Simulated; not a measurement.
# SrTiO₃: electron bands

Tausonite (SrTiO₃) (space group Pm3̄m, No. 221); a = 3.892 Å. The plot shows bands computed with PBEsol (a plane-wave cutoff of 420 eV and 6 × 6 × 6 k-points). Dots are the computed points. Zero is the top of the valence band.

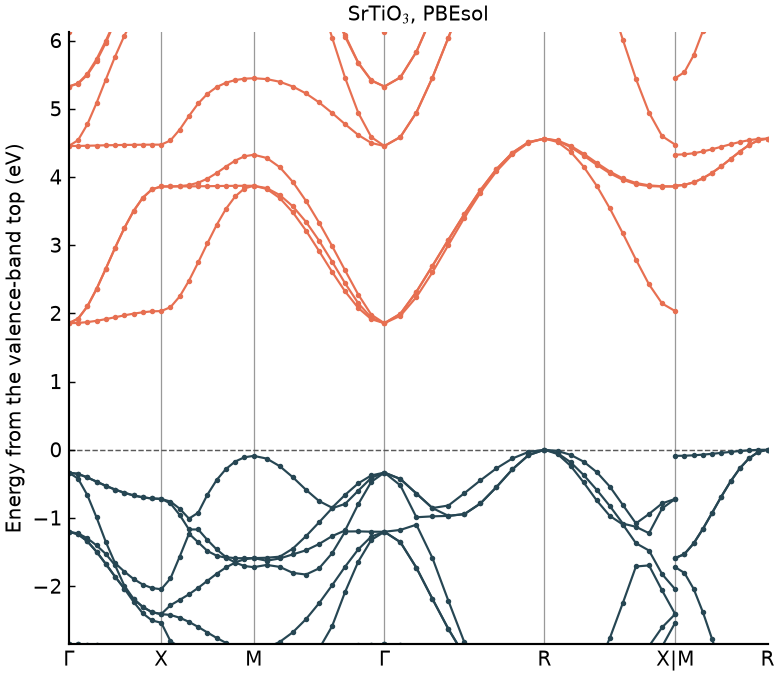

Along this path the valence-band top lies at R and the conduction-band bottom at Γ. The gap between them is 1.85 eV and indirect; the smallest vertical gap is 2.19 eV, at Γ. PBEsol as a rule gives too small a gap, so the measured one is probably larger.

The run (SCF, optical response and bands, PBEsol, SrTiO3, 5 atoms, k-mesh 6×6×6, cutoff 420 eV, dense mesh 8×8×8) took 6.8 s on 4 threads of AMD EPYC 9B45 (Zen 5), shared host.
